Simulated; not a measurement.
**The vacancy V_Al in Al2O3 (R-3c) at charge +1**

Aim: the structure, spin and electronic states of V_Al in Al2O3 (R-3c) with charge +1. The model is a cell of 80 host atoms with 1 Al taken out.

Calculated with an electronic-structure code; plane-wave PAW DFT, PBEsol; relaxation and single points of a defect supercell at fixed charge in a uniform background.

### 1. Starting point

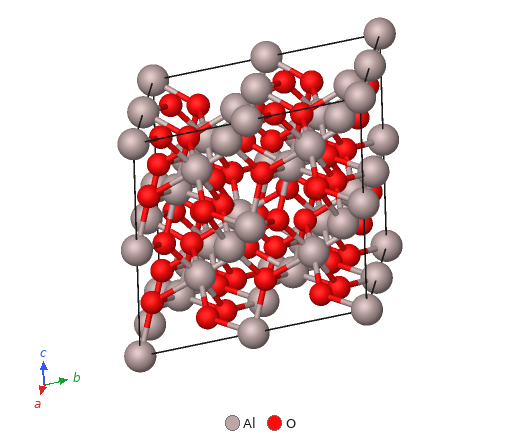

The starting structure, seen slightly off an axis (aluminium light grey, oxygen red). Bonds to atoms that aren't drawn are left out. Some periodic images of atoms are drawn too.

The cell holds 79 atoms: 31 Al and 48 O. Cell: a = 10.280 Å, b = 10.280 Å, c = 10.280 Å, α = 55.3°, β = 55.3°, γ = 55.3°. It derives from Al2O3 (space group R-3c). Nearest the centre at fractional (0.426, 0.426, 0.426): O25 at 1.86 Å, O19 at 1.86 Å, O48 at 1.86 Å, O17 at 1.97 Å, O24 at 1.97 Å, O46 at 1.97 Å, Al1 at 2.66 Å, Al32 at 2.80 Å. The cell carries charge +1.

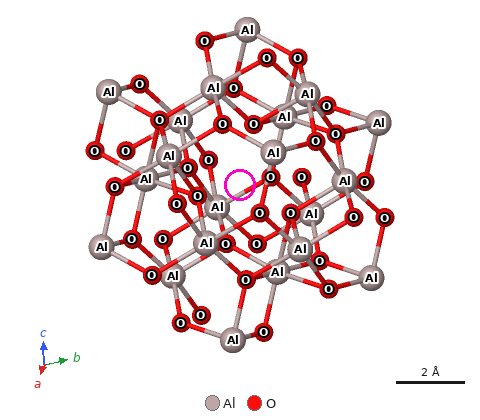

The atoms within 5 Å of the centre. A ring marks the centre wherever it is empty.

As a file:

```xyz
79
Lattice="4.7739 2.7562 8.6765 -4.7739 2.7562 8.6765 0.0000 -5.5124 8.6765" Properties=species:S:1:pos:R:3 pbc="T T T"
Al    0.0000    0.0000    8.4326
Al    0.0000    0.0000    1.9252
Al    0.0000    0.0000    4.5822
O     0.9268   -1.3781    5.4228
O     1.6569    0.1136    7.5920
O    -1.6569   -0.1136    5.4228
O     0.7301    1.4917    5.4228
O    -0.7301   -1.4917    7.5920
O    -0.9268    1.3781    7.5920
Al    0.0000   -2.7562   12.7708
Al    0.0000   -2.7562   15.4279
Al    0.0000   -2.7562    6.2634
Al    0.0000   -2.7562    8.9205
O     0.9268   -4.1343    9.7611
O     1.6569   -2.6426   11.9302
O    -1.6569   -2.8698    9.7611
O     0.7301   -1.2645    9.7611
O    -0.7301   -4.2479   11.9302
O    -0.9268   -1.3781   11.9302
Al   -2.3869    1.3781   12.7708
Al   -2.3869    1.3781   15.4279
Al   -2.3869    1.3781    6.2634
Al   -2.3869    1.3781    8.9205
O    -1.4601    0.0000    9.7611
O    -0.7301    1.4917   11.9302
O    -4.0438    1.2645    9.7611
O    -1.6569    2.8698    9.7611
O    -3.1170   -0.1136   11.9302
O    -3.3137    2.7562   11.9302
Al   -2.3869   -1.3781   17.1091
Al   -2.3869   -1.3781   19.7662
Al   -2.3869   -1.3781   10.6017
Al   -2.3869   -1.3781   13.2588
O    -1.4601   -2.7562   14.0994
O    -0.7301   -1.2645   16.2685
O    -4.0438   -1.4917   14.0994
O    -1.6569    0.1136   14.0994
O    -3.1170   -2.8698   16.2685
O    -3.3137    0.0000   16.2685
Al    2.3869    1.3781   12.7708
Al    2.3869    1.3781   15.4279
Al    2.3869    1.3781    6.2634
Al    2.3869    1.3781    8.9205
O     3.3137    0.0000    9.7611
O     4.0438    1.4917   11.9302
O     0.7301    1.2645    9.7611
O     3.1170    2.8698    9.7611
O     1.6569   -0.1136   11.9302
O     1.4601    2.7562   11.9302
Al    2.3869   -1.3781   17.1091
Al    2.3869   -1.3781   19.7662
Al    2.3869   -1.3781   10.6017
Al    2.3869   -1.3781   13.2588
O     3.3137   -2.7562   14.0994
O     4.0438   -1.2645   16.2685
O     0.7301   -1.4917   14.0994
O     3.1170    0.1136   14.0994
O     1.6569   -2.8698   16.2685
O     1.4601    0.0000   16.2685
Al    0.0000    2.7562   17.1091
Al    0.0000    2.7562   19.7662
Al    0.0000    2.7562   10.6017
Al    0.0000    2.7562   13.2588
O     0.9268    1.3781   14.0994
O     1.6569    2.8698   16.2685
O    -1.6569    2.6426   14.0994
O     0.7301    4.2479   14.0994
O    -0.7301    1.2645   16.2685
O    -0.9268    4.1343   16.2685
Al    0.0000    0.0000   21.4474
Al    0.0000    0.0000   24.1045
Al    0.0000    0.0000   14.9400
Al    0.0000    0.0000   17.5970
O     0.9268   -1.3781   18.4376
O     1.6569    0.1136   20.6068
O    -1.6569   -0.1136   18.4376
O     0.7301    1.4917   18.4376
O    -0.7301   -1.4917   20.6068
O    -0.9268    1.3781   20.6068
```

Known beforehand: the electronic dielectric constant, (3.30, 3.30, 3.26), and the static one, (9.72, 9.72, 11.81), from a response run on this crystal (DFPT, PBEsol) at that run's own cell.

The cell's shortest repeat is 9.5 Å.

### 2. Relaxation, PBEsol

Each atom starts 0.05 Å or so off its site in a random direction: a symmetric start keeps its symmetry, and would miss off-centre moves and Jahn–Teller distortions. Forces are taken at one point at (¼, ¼, ¼). The cell holds 1 electron fewer than the neutral one, with a uniform background that keeps it neutral on the whole.

A first try with fixed occupations did not converge (60 cycles in all, 15 s). This run has a Fermi–Dirac width of 0.01 eV.

File qp1.relax_smeared/input.yaml:

```yaml
crystal:
  lattice:
    - [2.38693371, 1.37809682, 4.33826903]
    - [-2.38693371, 1.37809682, 4.33826903]
    - [0.0, -2.75619364, 4.33826903]
  atoms:
    - { symbol: Al, position: [0.64792089, 0.64792089, 0.64792089] }
    - { symbol: Al, position: [0.85207911, 0.85207911, 0.85207911] }
    - { symbol: Al, position: [0.14792089, 0.14792089, 0.14792089] }
    - { symbol: Al, position: [0.35207911, 0.35207911, 0.35207911] }
    - { symbol: O, position: [0.44414023, 0.05585977, 0.75] }
    - { symbol: O, position: [0.94414023, 0.25, 0.55585977] }
    - { symbol: O, position: [0.05585977, 0.75, 0.44414023] }
    - { symbol: O, position: [0.75, 0.44414023, 0.05585977] }
    - { symbol: O, position: [0.25, 0.55585977, 0.94414023] }
    - { symbol: O, position: [0.55585977, 0.94414023, 0.25] }
  supercell: [2, 2, 2]
  defects: [{ vacancy: 1 }]
total_charge: 1
basis:
  ecutwfc: 420
  xc_grid: 2
hamiltonian:
  xc: pbesol
kpoints:
  mp_grid: { grid: [1, 1, 1], shift: [0.25, 0.25, 0.25] }
scf:
  occupations: { method: fermi_dirac, width: 0.01 }
  max_iter: 60
output:
  forces: true
  charged_corrections: { epsilon: [3.3, 3.3, 3.26], static_epsilon: [9.72, 9.72, 11.81] }
relax:
  f_tol: 0.02
  max_steps: 80
  random_displacement: { amplitude: 0.05, seed: 9092 }
checkpoint:
  write: "../qp1.relax_smeared.run"
  compress: false
  write_wavefunctions: true
  write_every: 100000
```

Command:

```console
dft run input.yaml --threads 8 --pin off --max-ram 22609MiB --backend cpu --events-out ev --progress --plain --runs-dir out
```

Numbers of over 12 decimals in the logs are rounded to 6 here.

Output:

```text
[... repeated set-up lines and file paths are left out, and long positions are rounded to six places ...]
Engine: dft, aarch64-unknown-linux-gnu
Pseudopotentials: kind: paw
Pseudopotential: Al, paw, valence charge 3, recommended cutoff 420 eV (normal), Al.paw
Pseudopotential: O, paw, valence charge 6, recommended cutoff 420 eV (normal), O.paw
Functional definition: PBEsol
  exchange = pbesol_x
  correlation = pbesol_c
Crystal: 79 atoms, lattice volume = 684.980 Å³
Basis set: ecut = 420 eV, 13367 PW (Γ), exchange–correlation on 144×144×144 points (8 copies of the dense FFT grid, shifted against one another)
Bands: 269, of which v1, the nominal top of the filled ones, is band 190 counted from 1 (189 counted from 0)
Symmetry: 1 space group operations
k-points: 1
Non-local potential: Al, projectors of the file, l = 0: 2, l = 1: 2, l = 2: 1
Non-local potential: O, projectors of the file, l = 0: 2, l = 1: 2, l = 2: 1
PAW form: soft (Blöchl's): semilocal exchange-correlation on the pseudo side does not see the compensation charge
PAW frozen core: Al, regenerated for the run's functional, and the local potential with it (the file was generated under x = pbe(κ = 0.804, μ = 0.219515), c = pbe(β = 0.066725))
PAW frozen core: O, regenerated for the run's functional, and the local potential with it (the file was generated under x = pbe(κ = 0.804, μ = 0.219515), c = pbe(β = 0.066725))
PAW one-centre angular grid: Al, 110 points (default); XC on 64 Gauss nodes
PAW one-centre angular grid: O, 110 points (default); XC on 64 Gauss nodes
Initial density: superposition of atomic densities (neutral atoms scaled as one to the charged cell's electrons: chi_scale 0, normalization atom), corrected by the library's trained network
Initial wavefunctions: pseudopotential atomic-orbital guess
Functional: x = pbesol(κ = 0.804, μ = 0.123457), c = pbesol(β = 0.046)
SCF iter   1: F=—  HF=-43299.779817 eV  |F-HF|=—  |Δ(HF+E_count)|=         —  Δρ=3.63e-2  dr2=1.36e1  ethr=1.77e-3  ⟨swp⟩=6.0  Hψ=1190  notcnv=0  defer=69
preconditioner: auto → Resta (q_TF=auto, 2.473 Å⁻¹)  ε∞=3.7  [insulator: Δε(μ)=0.055 eV  Ē_g=16.968 eV  σ=0.010 eV  W_gap=0.88  n_scr=174 (ndim 8)  ℏωp=27.7 eV  f_vac=0.001  D(μ)=23.11/eV (n_scr^D=174)  ε∞_Penn≈3.7]
SCF iter   2: F=—  HF=-43298.133610 eV  |F-HF|=—  |Δ(HF+E_count)|=    1.65e0  Δρ=3.71e-2  dr2=1.07e1  ethr=1.77e-3  ⟨swp⟩=2.0  Hψ=460  notcnv=0  defer=72
SCF iter   3: F=—  HF=-43297.898071 eV  |F-HF|=—  |Δ(HF+E_count)|=   2.36e-1  Δρ=2.98e-2  dr2=7.90e0  ethr=1.77e-3  ⟨swp⟩=1.0  Hψ=310  notcnv=0  defer=72
SCF iter   4: F=—  HF=-43297.606710 eV  |F-HF|=—  |Δ(HF+E_count)|=   2.91e-1  Δρ=1.44e-2  dr2=1.25e0  ethr=1.77e-3  ⟨swp⟩=1.0  Hψ=197  notcnv=0  defer=72
SCF iter   5: F=—  HF=-43297.544223 eV  |F-HF|=—  |Δ(HF+E_count)|=   6.25e-2  Δρ=8.30e-3  dr2=6.06e-1  ethr=3.29e-4  ⟨swp⟩=2.0  Hψ=311  notcnv=0  defer=72
SCF iter   6: F=—  HF=-43297.532987 eV  |F-HF|=—  |Δ(HF+E_count)|=   1.12e-2  Δρ=9.51e-3  dr2=5.20e-1  ethr=1.59e-4  ⟨swp⟩=1.0  Hψ=197  notcnv=0  defer=72
SCF iter   7: F=—  HF=-43297.520298 eV  |F-HF|=—  |Δ(HF+E_count)|=   1.27e-2  Δρ=5.13e-3  dr2=2.41e-1  ethr=1.37e-4  ⟨swp⟩=1.0  Hψ=197  notcnv=0  defer=72
SCF iter   8: F=—  HF=-43297.516922 eV  |F-HF|=—  |Δ(HF+E_count)|=   3.38e-3  Δρ=3.05e-3  dr2=8.25e-2  ethr=6.34e-5  ⟨swp⟩=1.0  Hψ=197  notcnv=0  defer=72
SCF iter   9: F=—  HF=-43297.515574 eV  |F-HF|=—  |Δ(HF+E_count)|=   1.35e-3  Δρ=1.86e-3  dr2=3.69e-2  ethr=2.17e-5  ⟨swp⟩=1.0  Hψ=197  notcnv=0  defer=72
SCF iter  10: F=—  HF=-43297.514971 eV  |F-HF|=—  |Δ(HF+E_count)|=   6.03e-4  Δρ=1.04e-3  dr2=9.69e-3  ethr=9.71e-6  ⟨swp⟩=1.0  Hψ=197  notcnv=0  defer=72
SCF iter  11: F=—  HF=-43297.515327 eV  |F-HF|=—  |Δ(HF+E_count)|=   3.56e-4  Δρ=8.87e-4  dr2=8.74e-3  ethr=2.55e-6  ⟨swp⟩=1.0  Hψ=269  notcnv=0  defer=72
SCF iter  12: F=—  HF=-43297.515216 eV  |F-HF|=—  |Δ(HF+E_count)|=   1.11e-4  Δρ=6.41e-4  dr2=4.38e-3  ethr=2.30e-6  ⟨swp⟩=1.0  Hψ=197  notcnv=0  defer=72
SCF iter  13: F=—  HF=-43297.515114 eV  |F-HF|=—  |Δ(HF+E_count)|=   1.01e-4  Δρ=3.71e-4  dr2=1.54e-3  ethr=1.15e-6  ⟨swp⟩=1.0  Hψ=197  notcnv=0  defer=72
SCF iter  14: F=—  HF=-43297.515077 eV  |F-HF|=—  |Δ(HF+E_count)|=   3.73e-5  Δρ=2.57e-4  dr2=7.29e-4  ethr=4.06e-7  ⟨swp⟩=1.0  Hψ=197  notcnv=0  defer=72
SCF iter  15: F=—  HF=-43297.515059 eV  |F-HF|=—  |Δ(HF+E_count)|=   1.77e-5  Δρ=1.87e-4  dr2=3.75e-4  ethr=1.92e-7  ⟨swp⟩=1.0  Hψ=197  notcnv=0  defer=72
SCF iter  16: F=—  HF=-43297.515054 eV  |F-HF|=—  |Δ(HF+E_count)|=   4.91e-6  Δρ=1.36e-4  dr2=1.81e-4  ethr=9.86e-8  ⟨swp⟩=1.0  Hψ=197  notcnv=0  defer=72
SCF iter  17: F=—  HF=-43297.515050 eV  |F-HF|=—  |Δ(HF+E_count)|=   4.54e-6  Δρ=6.51e-5  dr2=4.21e-5  ethr=4.75e-8  ⟨swp⟩=1.0  Hψ=197  notcnv=0  defer=72
SCF iter  18: F=—  HF=-43297.515049 eV  |F-HF|=—  |Δ(HF+E_count)|=   9.57e-7  Δρ=5.21e-5  dr2=2.96e-5  ethr=1.11e-8  ⟨swp⟩=1.0  Hψ=197  notcnv=0  defer=72
SCF iter  19: F=-43297.515040 eV  HF=-43297.515048 eV  |F-HF|=8.48e-6  |Δ(HF+E_count)|=   4.16e-7  Δρ=2.95e-5  dr2=9.18e-6  ethr=2.63e-9  ⟨swp⟩=2.0  Hψ=579  notcnv=0
SCF 1 converged in 19 iterations: F = -43297.515040 eV  dr2 = 9.18e-6
  greatest PAW one-centre occupation: 0.867 electrons in one spin orbital (limit 2), on the O atom at site 47 (counted from 0), in its partial waves of l = 0
relax step   1: F+E_penalty+E_count = -43297.51503988 eV  Δ(F+E_penalty+E_count) = +0.000e0 eV  max|allowed force component| = 2.014e0 eV/Å  Δτ_max = 0.0000 Å  (19 SCF iters, dr2 threshold 1.00e-5 eV, accepted)
[... the SCF cycles and remarks between the steps are left out from here to the last step ...]
relax step   2: F+E_penalty+E_count = -43299.34124206 eV  Δ(F+E_penalty+E_count) = -1.826e0 eV  max|allowed force component| = 1.794e0 eV/Å  Δτ_max = 0.1193 Å  (11 SCF iters, dr2 threshold 1.00e-4 eV, accepted)
relax step   3: F+E_penalty+E_count = -43300.56555984 eV  Δ(F+E_penalty+E_count) = -1.224e0 eV  max|allowed force component| = 2.434e-1 eV/Å  Δτ_max = 0.1233 Å  (11 SCF iters, dr2 threshold 1.00e-4 eV, accepted)
relax step   4: F+E_penalty+E_count = -43300.56003098 eV  Δ(F+E_penalty+E_count) = +5.529e-3 eV  max|allowed force component| = 3.075e-1 eV/Å  Δτ_max = 0.0447 Å  (12 SCF iters, dr2 threshold 3.70e-6 eV, rejected (line search))
relax step   5: F+E_penalty+E_count = -43300.59885896 eV  Δ(F+E_penalty+E_count) = -3.330e-2 eV  max|allowed force component| = 6.995e-2 eV/Å  Δτ_max = 0.0224 Å  (15 SCF iters, accepted)
SCF iter   1: F=—  HF=-43300.615480 eV  |F-HF|=—  |Δ(HF+E_count)|=         —  Δρ=8.02e-3  dr2=6.99e-1  ethr=7.81e-4  ⟨swp⟩=5.0  Hψ=552  notcnv=0  defer=6
SCF iter   2: F=—  HF=-43300.610437 eV  |F-HF|=—  |Δ(HF+E_count)|=   5.04e-3  Δρ=7.25e-3  dr2=3.98e-1  ethr=1.84e-4  ⟨swp⟩=1.0  Hψ=310  notcnv=0  defer=34
SCF iter   3: F=—  HF=-43300.603464 eV  |F-HF|=—  |Δ(HF+E_count)|=   6.97e-3  Δρ=1.44e-3  dr2=2.67e-2  ethr=1.05e-4  ⟨swp⟩=1.0  Hψ=198  notcnv=0  defer=44
SCF iter   4: F=—  HF=-43300.602622 eV  |F-HF|=—  |Δ(HF+E_count)|=   8.42e-4  Δρ=8.76e-4  dr2=2.04e-3  ethr=7.03e-6  ⟨swp⟩=1.0  Hψ=198  notcnv=0  defer=71
SCF iter   5: F=—  HF=-43300.602348 eV  |F-HF|=—  |Δ(HF+E_count)|=   2.74e-4  Δρ=1.14e-3  dr2=1.69e-2  ethr=5.38e-7  ⟨swp⟩=2.0  Hψ=214  notcnv=0  defer=71
SCF iter   6: F=—  HF=-43300.602252 eV  |F-HF|=—  |Δ(HF+E_count)|=   9.61e-5  Δρ=1.07e-3  dr2=1.32e-2  ethr=5.38e-7  ⟨swp⟩=1.0  Hψ=198  notcnv=0  defer=71
SCF iter   7: F=—  HF=-43300.602103 eV  |F-HF|=—  |Δ(HF+E_count)|=   1.49e-4  Δρ=5.90e-4  dr2=3.93e-3  ethr=5.38e-7  ⟨swp⟩=1.0  Hψ=198  notcnv=0  defer=71
SCF iter   8: F=—  HF=-43300.602049 eV  |F-HF|=—  |Δ(HF+E_count)|=   5.44e-5  Δρ=7.16e-5  dr2=4.13e-5  ethr=5.38e-7  ⟨swp⟩=1.0  Hψ=198  notcnv=0  defer=71
SCF iter   9: F=—  HF=-43300.602580 eV  |F-HF|=—  |Δ(HF+E_count)|=   5.31e-4  Δρ=2.58e-5  dr2=5.22e-6  ethr=1.09e-8  ⟨swp⟩=2.0  Hψ=202  notcnv=0  defer=71
SCF iter  10: F=—  HF=-43300.602579 eV  |F-HF|=—  |Δ(HF+E_count)|=   3.71e-7  Δρ=1.90e-5  dr2=3.63e-6  ethr=1.37e-9  ⟨swp⟩=2.0  Hψ=301  notcnv=0  defer=71
SCF iter  11: F=—  HF=-43300.602579 eV  |F-HF|=—  |Δ(HF+E_count)|=   9.31e-8  Δρ=9.08e-6  dr2=7.28e-7  ethr=9.56e-10  ⟨swp⟩=1.0  Hψ=198  notcnv=0  defer=71
SCF iter  12: F=—  HF=-43300.602579 eV  |F-HF|=—  |Δ(HF+E_count)|=   4.77e-8  Δρ=5.64e-6  dr2=3.17e-7  ethr=1.91e-10  ⟨swp⟩=1.0  Hψ=198  notcnv=0  defer=71
SCF iter  13: F=—  HF=-43300.602579 eV  |F-HF|=—  |Δ(HF+E_count)|=   1.59e-8  Δρ=3.06e-6  dr2=1.08e-7  ethr=8.36e-11  ⟨swp⟩=1.0  Hψ=198  notcnv=0  defer=71
SCF iter  14: F=-43300.602579 eV  HF=-43300.602579 eV  |F-HF|=9.66e-9  |Δ(HF+E_count)|=   3.27e-9  Δρ=1.13e-6  dr2=1.11e-8  ethr=2.63e-11  ⟨swp⟩=3.0  Hψ=573  notcnv=0
SCF 6 converged in 14 iterations: F = -43300.602579 eV  dr2 = 1.11e-8
relax step   6: F+E_penalty+E_count = -43300.60257920 eV  Δ(F+E_penalty+E_count) = -3.720e-3 eV  max|allowed force component| = 1.306e-2 eV/Å  Δτ_max = 0.0089 Å  (14 SCF iters, accepted)
NSCF: frozen V_eff on 1 k-points
the band table was solved once a step of the walk had ended and its energy, with any forces and stress, was formed, with the checks that follow a solve (1264 applications of the Hamiltonian). They found nothing against the state; [...]
SCF converged after 14 iterations
Free energy (F): -43300.602579 eV
Harris-Foulkes:  -43300.602579 eV  (|F-HF|=9.66e-9)
Internal energy: -43300.591067 eV  (E = F + TS)
E sigma→0 (E₀):  -43300.596823 eV
Entropy (-TS):   -0.011512 eV (-0.146 meV/atom)
Fermi energy:    7.258441 eV
--- Per-component energies (eV) ---
  E_band       = 327.295351
  E_kinetic    = 9363.650441
  E_local      = -16063.107185  (includes V_loc(G=0)·N_el)
  E_nonlocal   = 2604.742478
  E_hartree    = 5880.743165
  E_xc         = -4786.954498
  E_vxc        = -5484.593271  (∫ρ·V_xc dr)
  E_paw        = -21434.740962  (= ΣΔE_a)
  E_vpaw       = -1855.004153  (= ΣTr[D̂ρ^β])
  E_aug_tail   = 0.120530  (compensation charges beyond the density's cutoff)
  E_ewald      = -18867.332164
  E_core_change = 2.287129  (= ΣΔE_core)
  E_smearing   = -0.011512  (= −TS)
  E_closure    = 0.000000  (closes the sum)
  E_deformation_potential = 18.217051  (in the stress; not in F)
  Σ components = -43300.602579   (vs F -43300.602579, Δ=0.00e0)
--- Forces (eV/Å), atoms counted from 1 ---
  atom   1  Al     0.00075651    -0.00379126     0.01306312
  atom   2  Al     0.00089832    -0.00140375     0.00096655
  [... 14 atoms left out ...]
  atom  17  O      0.00201825    -0.00097593     0.00398182
  [... 1 atom left out ...]
  atom  19  O      0.00400832    -0.00177228     0.00681097
  [... 4 atoms left out ...]
  atom  24  O     -0.00425045     0.00186027     0.00344573
  atom  25  O     -0.00654137    -0.00202670     0.00465863
  [... 6 atoms left out ...]
  atom  32  Al    -0.00163076     0.00489845    -0.00929462
  [... 13 atoms left out ...]
  atom  46  O      0.00605229     0.00439173     0.00038661
  [... 1 atom left out ...]
  atom  48  O      0.00153921     0.00194102     0.00468405
  [... 3 atoms left out ...]
  atom  52  Al    -0.00633850    -0.00308054    -0.00607570
  [... 9 atoms left out ...]
  atom  62  Al     0.00455275    -0.00340225    -0.00843432
  [... 17 atoms left out ...]
  max |Σ_I F_I| component: 6.44e-6 eV/Å
--- Charged-cell corrections in eV (Makov–Payne, q = +1.000 e, ε = [9.720, 9.720, 11.810]) ---
  F (periodic)     = -43300.602579  (uncorrected; the corrections below are reported, never added to it)
  E_corr1          = +0.227441  (monopole, q²α_M/2ε̄L, of the cell on which ε is isotropic)
  F Makov-Payne    = -43300.375138  (F + E_corr1; no measured alignment; for a localised charge, not one spread in a band: unchecked)
  no potential alignment in this run, which stands beside a crystal: run the host's input off dft write-host-input, and read the two finished runs by dft place-levels (neither reads a slab, a wire or a sheet, whose cell leaves a vacuum)
--- Band table (eV) ---
  k-point 0: bands = ["-11.8561", "-11.3388", "-10.9168", "-10.9138", [... 261 left out ...] "20.1716", "20.3111", "20.3310", "20.4044"]
--- Relaxed structure (6 steps of the walk, 5 accepted, 0 SCFs on fresh bases) ---
  F+E_penalty+E_count = -43300.60257920 eV   max|allowed force component| = 1.306e-2 eV/Å
  atoms:
    - { symbol: Al, position: [0.328140, 0.327243, 0.328582] }
    - { symbol: Al, position: [0.074106, 0.073239, 0.074550] }
    [... 14 atoms left out ...]
    - { symbol: O, position: [0.370321, 0.208158, 0.531740] }
    [... 1 atom left out ...]
    - { symbol: O, position: [0.259656, 0.474642, 0.644091] }
    [... 4 atoms left out ...]
    - { symbol: O, position: [0.209074, 0.530323, 0.370842] }
    - { symbol: O, position: [0.475557, 0.642750, 0.260125] }
    [... 6 atoms left out ...]
    - { symbol: Al, position: [0.085416, 0.569922, 0.566757] }
    [... 13 atoms left out ...]
    - { symbol: O, position: [0.531206, 0.369474, 0.209626] }
    [... 1 atom left out ...]
    - { symbol: O, position: [0.643613, 0.258809, 0.475982] }
    [... 3 atoms left out ...]
    - { symbol: Al, position: [0.566322, 0.084493, 0.571247] }
    [... 9 atoms left out ...]
    - { symbol: Al, position: [0.570792, 0.565418, 0.085880] }
    [... 17 atoms left out ...]
```

Elapsed: 39 s, on 8 threads of Arm Neoverse V2, shared host; peak memory 1.4 GiB; 4.6 min of CPU time.

(Continued in part 2 of 2.)

[Logs are printed without paths, hosts, clocks, repeated set-up lines and the standing remarks that a program may print on its own settings, such as how far it seeks lower states.]

[Hosts, paths, dates, database ids (printed as entryN), source tags and the programs' standing remarks are cut or masked in the printed files.]

[A defect's name tells the site on which it was built; relaxed atoms can leave that site.]

[For some hosts the program warned that the k-mesh of the response run may be too coarse for force constants and the static dielectric constant; such warnings are not shown here.]
